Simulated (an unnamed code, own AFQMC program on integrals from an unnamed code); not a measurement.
# SiGeS (triplet): quantum Monte Carlo beside coupled cluster at angle Ge1–Si2–S3 = 86.8°, cc-pVDZ

How near does AFQMC come to the top of the ladder for SiGeS (triplet)?

Method: cc-pVDZ, frozen cores; program: unnamed code, Gaussian basis, and an in-house AFQMC program on its integrals; all values are calculated.

The runs, in order: PBE (unrestricted); r2SCAN (unrestricted); PBE0 (unrestricted); B3LYP (unrestricted); wB97M-V (unrestricted); B2PLYP (unrestricted); CCSD(T) on ROHF; CCSDT(Q) on ROHF; Phaseless AFQMC, CISD trial on ROHF; CCSD(T) on UHF; CCSDT(Q) on UHF; Phaseless AFQMC, CISD trial on UHF.

## 1. The system

The geometry derives from a PBE0/def2-TZVP stationary point (not a proven minimum). One angle is set to the value named; bond lengths are kept. No spin-orbit coupling is included. The filled d shell of Ge may be among the frozen orbitals whatever the setting's name suggests.

3 atoms, charge 0, spin multiplicity 3.

Atoms are counted from 1 here; the program's logs count them from 0.

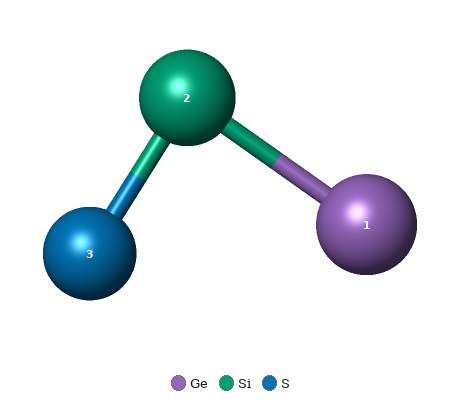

The structure; germanium purple, silicon teal, sulfur blue; atoms are numbered from 1 in the order of the file.

## 2. PBE (unrestricted)

Input file in.yaml:

```yaml
crystal:
  periodic: [false, false, false]
  atoms:
    - {symbol: Ge, position_ang: [0.421730, 0.000000, 1.040887]}
    - {symbol: Si, position_ang: [-1.258765, 0.000000, -0.548278]}
    - {symbol: S, position_ang: [0.147157, 0.000000, -1.877792]}
basis:
  gaussian: {orbitals: cc-pVDZ}
magnetization: {spin_polarized: true, initial_magnetization: 2}
hamiltonian: {xc: {name: PBE}}
output: {orbitals: {seedname: orbitals}}
```

Command:

```console
$ dft run in.yaml --threads 1 --pin off --events-out ev --progress --plain --max-ram 1382MiB
```

Log:

```text
Functional definition: PBE
  name "PBE"
  cite "Perdew, Burke & Ernzerhof, Phys. Rev. Lett. 77, 3865 (1996) doi:10.1103/PhysRevLett.77.3865"
  parent pbe
  parameter kappa = 0.804
  parameter beta = 0.06672455060314922
  exchange = pbe_x(kappa = kappa, mu = beta*pi^2/3)
  correlation = pbe_c(beta = beta)
706 factors; integrals over basis functions are off by at most 9.3e-4 eV
mean field evaluation 1: about -75209.9614 eV, gradient 1.7e1 eV
mean field evaluation 2: about -75163.7050 eV, gradient 7.1e1 eV
mean field evaluation 4: about -75211.7363 eV, gradient 8.6e0 eV
mean field evaluation 8: about -75212.2981 eV, gradient 2.1e-1 eV
mean field evaluation 16: about -75212.2985 eV, gradient 8.7e-5 eV
mean field -75212.29847831 eV, -2764.0009883508 hartree, gradient 8.7e-5 eV, S^2 2.005530; 1 other end points of the search recorded, 0 dependent functions left out
reference -75212.29850768 eV, -2764.0009894302 hartree; 32, 30 occupied and 31, 33 virtual orbitals, 706 factors
Total energy: -75212.29850768 eV, -2764.0009894302 hartree
```

Run time: 1.6 s. Hardware: 1 thread of AMD EPYC 9R45 (Zen 5), shared host.

From the report: ⟨S²⟩ of the determinant 2.006 (pure triplet: 2.00).

## 3. r2SCAN (unrestricted)

in.yaml: that of step 2 with these lines changed.

```diff
@@ -9,3 +9,2 @@
 magnetization: {spin_polarized: true, initial_magnetization: 2}
-hamiltonian: {xc: {name: PBE}}
-output: {orbitals: {seedname: orbitals}}
+hamiltonian: {xc: {name: r2SCAN}}
```

Same command.

Log (excerpt; [...] marks lines left out):

```text
Functional definition: r2SCAN
  name "r2SCAN"
  cite "Furness, Kaplan, Ning, Perdew & Sun, J. Phys. Chem. Lett. 11, 8208 (2020) doi:10.1021/acs.jpclett.0c02405"
  cite "Furness, Kaplan, Ning, Perdew & Sun, J. Phys. Chem. Lett. 11, 9248 (2020) doi:10.1021/acs.jpclett.0c03077"
  parent r2scan
[...]
706 factors; integrals over basis functions are off by at most 9.3e-4 eV
[...]
mean field -75227.53797535 eV, -2764.5610295376 hartree, gradient 8.9e-5 eV, S^2 2.016389; 1 other end points of the search recorded, 0 dependent functions left out
reference -75227.53798466 eV, -2764.5610298797 hartree; 32, 30 occupied and 31, 33 virtual orbitals, 706 factors
Total energy: -75227.53798466 eV, -2764.5610298797 hartree
```

Run time: 3.6 s. Hardware: 1 thread of AMD EPYC 9R45 (Zen 5), shared host.

From the report: ⟨S²⟩ of the determinant 2.016 (pure triplet: 2.00).

## 4. PBE0 (unrestricted)

in.yaml: that of step 3 with these lines changed.

```diff
@@ -9,2 +9,3 @@
 magnetization: {spin_polarized: true, initial_magnetization: 2}
-hamiltonian: {xc: {name: r2SCAN}}
+hamiltonian: {xc: {name: PBE0}}
+output: {orbitals: {seedname: orbitals}}
```

Same command.

Log:

```text
Functional definition: PBE0
  name "PBE0"
  cite "Adamo & Barone, J. Chem. Phys. 110, 6158 (1999) doi:10.1063/1.478522"
  cite "Perdew, Burke & Ernzerhof, Phys. Rev. Lett. 77, 3865 (1996) doi:10.1103/PhysRevLett.77.3865"
  parent pbe
  parameter a = 0.25
  parameter kappa = 0.804
  parameter beta = 0.06672455060314922
  exchange = (1 - a)*pbe_x(kappa = kappa, mu = beta*pi^2/3) + a*exact_x
  correlation = pbe_c(beta = beta)
706 factors; integrals over basis functions are off by at most 9.3e-4 eV
mean field evaluation 1: about -75213.2223 eV, gradient 1.5e1 eV
mean field evaluation 2: about -75200.3526 eV, gradient 4.3e1 eV
mean field evaluation 4: about -75214.9859 eV, gradient 2.6e0 eV
mean field evaluation 8: about -75215.1119 eV, gradient 1.3e-1 eV
mean field evaluation 16: about -75215.1123 eV, gradient 8.4e-4 eV
mean field -75215.11229760 eV, -2764.1043943025 hartree, gradient 3.3e-5 eV, S^2 2.014136; 2 other end points of the search recorded, 0 dependent functions left out
reference -75215.11231954 eV, -2764.1043951087 hartree; 32, 30 occupied and 31, 33 virtual orbitals, 706 factors
Total energy: -75215.11231954 eV, -2764.1043951087 hartree
```

Run time: 2 s. Hardware: 1 thread of AMD EPYC 9R45 (Zen 5), shared host.

From the report: ⟨S²⟩ of the determinant 2.014 (pure triplet: 2.00).

## 5. B3LYP (unrestricted)

in.yaml: that of step 4 with these lines changed.

```diff
@@ -9,3 +9,2 @@
 magnetization: {spin_polarized: true, initial_magnetization: 2}
-hamiltonian: {xc: {name: PBE0}}
-output: {orbitals: {seedname: orbitals}}
+hamiltonian: {xc: {name: B3LYP}}
```

The command is unchanged.

Log (excerpt; [...] marks lines left out):

```text
Functional definition: B3LYP
  name "B3LYP"
  cite "Stephens, Devlin, Chabalowski & Frisch, J. Phys. Chem. 98, 11623 (1994) doi:10.1021/j100096a001"
  cite "Becke, Phys. Rev. A 38, 3098 (1988) doi:10.1103/PhysRevA.38.3098"
  cite "Lee, Yang & Parr, Phys. Rev. B 37, 785 (1988) doi:10.1103/PhysRevB.37.785"
  cite "Vosko, Wilk & Nusair, Can. J. Phys. 58, 1200 (1980) doi:10.1139/p80-159"
[...]
706 factors; integrals over basis functions are off by at most 9.3e-4 eV
[...]
mean field -75231.38083839 eV, -2764.7022521492 hartree, gradient 3.6e-5 eV, S^2 2.009779; 2 other end points of the search recorded, 0 dependent functions left out
reference -75231.38104105 eV, -2764.7022595971 hartree; 32, 30 occupied and 31, 33 virtual orbitals, 706 factors
Total energy: -75231.38104105 eV, -2764.7022595971 hartree
```

Wall time 1.9 s (1 thread of AMD EPYC 9R45 (Zen 5), shared host).

From the report: ⟨S²⟩ of the determinant 2.010 (pure triplet: 2.00).

## 6. wB97M-V (unrestricted)

in.yaml: that of step 5 with these lines changed.

```diff
@@ -9,2 +9,3 @@
 magnetization: {spin_polarized: true, initial_magnetization: 2}
-hamiltonian: {xc: {name: B3LYP}}
+hamiltonian: {xc: {name: wB97M-V}}
+output: {orbitals: {seedname: orbitals}}
```

Launched as before.

Log (excerpt; [...] marks lines left out):

```text
Functional definition: wB97M-V
  name "wB97M-V"
  cite "Mardirossian & Head-Gordon, J. Chem. Phys. 144, 214110 (2016) doi:10.1063/1.4952647"
  cite "Becke, J. Chem. Phys. 107, 8554 (1997) doi:10.1063/1.475007"
  cite "Vydrov & Van Voorhis, J. Chem. Phys. 133, 244103 (2010) doi:10.1063/1.3521275"
  # Of w^i u^j: cxij and so on, Table III.
[...]
  gx(w, u) = 1 - cx + cx01*u + cx10*w
  gss(w, u) = css00 + css04*u^4 + css10*w + css20*w^2 + css43*w^4*u^3
  gos(w, u) = cos00 + cos10*w + (cos20 + cos21*u)*w^2 + (cos60 + cos61*u)*w^6
[...]
      + integral(e_c_pw_mod_opposite_spin*gos(b97_w_opposite, b97_u_opposite)) + vv10(b, c)
706 factors; integrals over basis functions are off by at most 9.3e-4 eV
193 factors; integrals over basis functions are off by at most 6.4e-6 eV
[...]
mean field -75225.16444407 eV, -2764.4738038717 hartree, gradient 9.7e-6 eV, S^2 2.015231; 3 other end points of the search recorded, 0 dependent functions left out
reference -75225.16447522 eV, -2764.4738050166 hartree; 32, 30 occupied and 31, 33 virtual orbitals, 706 factors
Total energy: -75225.16447522 eV, -2764.4738050166 hartree
```

Run time: 8 s. Hardware: 1 thread of AMD EPYC 9R45 (Zen 5), shared host; peak memory 0.31 GiB.

From the report: ⟨S²⟩ of the determinant 2.015 (pure triplet: 2.00).

## 7. B2PLYP (unrestricted)

in.yaml: that of step 6 with these lines changed.

```diff
@@ -9,3 +9,3 @@
 magnetization: {spin_polarized: true, initial_magnetization: 2}
-hamiltonian: {xc: {name: wB97M-V}}
-output: {orbitals: {seedname: orbitals}}
+hamiltonian: {xc: {name: B2PLYP}}
+correlation: {electrons: outside_noble_gas}
```

Same command.

Log (excerpt; [...] marks lines left out):

```text
Functional definition: B2PLYP
  name "B2PLYP"
  cite "Grimme, J. Chem. Phys. 124, 034108 (2006) doi:10.1063/1.2148954"
  cite "Becke, Phys. Rev. A 38, 3098 (1988) doi:10.1103/PhysRevA.38.3098"
  cite "Lee, Yang & Parr, Phys. Rev. B 37, 785 (1988) doi:10.1103/PhysRevB.37.785"
[...]
706 factors; integrals over basis functions are off by at most 9.3e-4 eV
[...]
mean field -75208.20000225 eV, -2763.8503721339 hartree, gradient 8.6e-6 eV, S^2 2.030574; 2 other end points of the search recorded, 0 dependent functions left out
24 core orbitals not correlated: weight in the atoms' cores, before any rotation towards them, 1.000 or more for the frozen orbitals, at most 0.000 for the correlated occupied ones
reference -75208.20013014 eV, -2763.8503768336 hartree; 8, 6 occupied and 31, 33 virtual orbitals, 706 factors
second order -9.29099336 eV of doubles, -0.00000000 eV of singles
Total energy: -75210.70869835 eV, -2763.9425650149 hartree
```

Wall time 2.6 s (1 thread of AMD EPYC 9R45 (Zen 5), shared host).

From the report: ⟨S²⟩ of the determinant 2.031 (pure triplet: 2.00).

## 8. CCSD(T) on ROHF

in.yaml: that of step 7 with these lines changed.

```diff
@@ -8,4 +8,3 @@
   gaussian: {orbitals: cc-pVDZ}
-magnetization: {spin_polarized: true, initial_magnetization: 2}
-hamiltonian: {xc: {name: B2PLYP}}
-correlation: {electrons: outside_noble_gas}
+magnetization: {spin_polarized: false, initial_magnetization: 2}
+correlation: {method: ccsd_t, electrons: outside_noble_gas, hamiltonian_folder: ham}
```

The command is unchanged.

Log (excerpt; [...] marks lines left out):

```text
Functional definition: HF
  name "HF"
  cite "Fock, Z. Phys. 61, 126 (1930) doi:10.1007/BF01340294"
  parent pbe
[...]
706 factors; integrals over basis functions are off by at most 9.3e-4 eV
[...]
mean field -75151.43983286 eV, -2761.7644743822 hartree, gradient 4.0e-6 eV, S^2 2.000000; 15 other end points of the search recorded, 0 dependent functions left out
[...]
determinant -75151.43983286 eV, -2761.7644743822 hartree, with singles and doubles -75159.64327808 eV, -2762.0659454336 hartree
determinant -75150.33831764 eV, -2761.7239944445 hartree, with singles and doubles -75158.54971449 eV, -2762.0257577128 hartree
determinant -75148.96579863 eV, -2761.6735553010 hartree, with singles and doubles -75157.25649884 eV, -2761.9782329142 hartree
determinant -75148.91879454 eV, -2761.6718279328 hartree, with singles and doubles -75156.61393021 eV, -2761.9546189526 hartree
[...]
determinant -75148.38369940 eV, -2761.6521635488 hartree, with singles and doubles -75156.89823325 eV, -2761.9650668965 hartree
determinant -75148.36056246 eV, -2761.6513132822 hartree, with singles and doubles -75156.89393252 eV, -2761.9649088478 hartree
determinant -75148.06240068 eV, -2761.6403560390 hartree, with singles and doubles -75156.51768980 eV, -2761.9510821828 hartree
24 core orbitals not correlated: weight in the atoms' cores, before any rotation towards them, 1.000 or more for the frozen orbitals, at most 0.000 for the correlated occupied ones
reference -75151.43983286 eV, -2761.7644743822 hartree; 8, 6 occupied and 31, 33 virtual orbitals, 706 factors
second order -7.25895604 eV of doubles, -0.10771625 eV of singles
cycle   1  -8.20421368 eV  change   -7.7e-4 eV  update   4.4e-3
[...]
cycle  10  -8.20779954 eV  change   -7.7e-6 eV  update   1.2e-5
perturbative correction -0.42458717 eV, -0.0156032906 hartree
Total energy: -75160.07221957 eV, -2762.0817087426 hartree
```

It took 9.5 s on 1 thread of AMD EPYC 9R45 (Zen 5), shared host.

From the report: correlation -8.6324 eV; T1 0.038; largest double amplitude 0.05.

This run also writes the integrals to the folder ham.

## 9. CCSDT(Q) on ROHF

in.yaml: that of step 8 with these lines changed.

```diff
@@ -9,2 +9,2 @@
 magnetization: {spin_polarized: false, initial_magnetization: 2}
-correlation: {method: ccsd_t, electrons: outside_noble_gas, hamiltonian_folder: ham}
+correlation: {method: ccsdt_q, electrons: outside_noble_gas}
```

Same command.

Log (excerpt; [...] marks lines left out):

```text
Functional definition: HF
  name "HF"
  cite "Fock, Z. Phys. 61, 126 (1930) doi:10.1007/BF01340294"
  parent pbe
[...]
1259 factors; integrals over basis functions are off by at most 1.4e-7 eV
[...]
mean field -75151.43996822 eV, -2761.7644793565 hartree, gradient 4.8e-6 eV, S^2 2.000000; 13 other end points of the search recorded, 0 dependent functions left out
[...]
determinant -75151.43996822 eV, -2761.7644793565 hartree, with singles and doubles -75159.64342388 eV, -2762.0659507916 hartree
determinant -75150.33845451 eV, -2761.7239994741 hartree, with singles and doubles -75158.54986366 eV, -2762.0257631946 hartree
determinant -75148.96595218 eV, -2761.6735609441 hartree, with singles and doubles -75157.25666295 eV, -2761.9782389452 hartree
determinant -75148.91892424 eV, -2761.6718326992 hartree, with singles and doubles -75156.61408544 eV, -2761.9546246570 hartree
[...]
determinant -75148.38382252 eV, -2761.6521680734 hartree, with singles and doubles -75156.89838345 eV, -2761.9650724165 hartree
determinant -75148.36069373 eV, -2761.6513181061 hartree, with singles and doubles -75156.89406030 eV, -2761.9649135437 hartree
determinant -75148.06253183 eV, -2761.6403608583 hartree, with singles and doubles -75156.51789090 eV, -2761.9510895731 hartree
24 core orbitals not correlated: weight in the atoms' cores, before any rotation towards them, 1.000 or more for the frozen orbitals, at most 0.000 for the correlated occupied ones
reference -75151.43996822 eV, -2761.7644793565 hartree; 8, 6 occupied and 31, 33 virtual orbitals, 1259 factors
second order -7.25896948 eV of doubles, -0.10771652 eV of singles
cycle   1  -7.79776826 eV  change   -4.3e-1 eV  update   1.3e-1
[...]
cycle  25  -8.67824973 eV  change   -1.3e-7 eV  update   8.2e-7
perturbative correction -0.03764501 eV, -0.0013834286 hartree
Total energy: -75160.15586296 eV, -2762.0847825805 hartree
```

Run time: 39 s. Hardware: 1 thread of AMD EPYC 9R45 (Zen 5), shared host; peak memory 0.77 GiB.

From the report: correlation -8.7159 eV; T1 0.042; largest double amplitude 0.06.

[end of part 1 of 2]
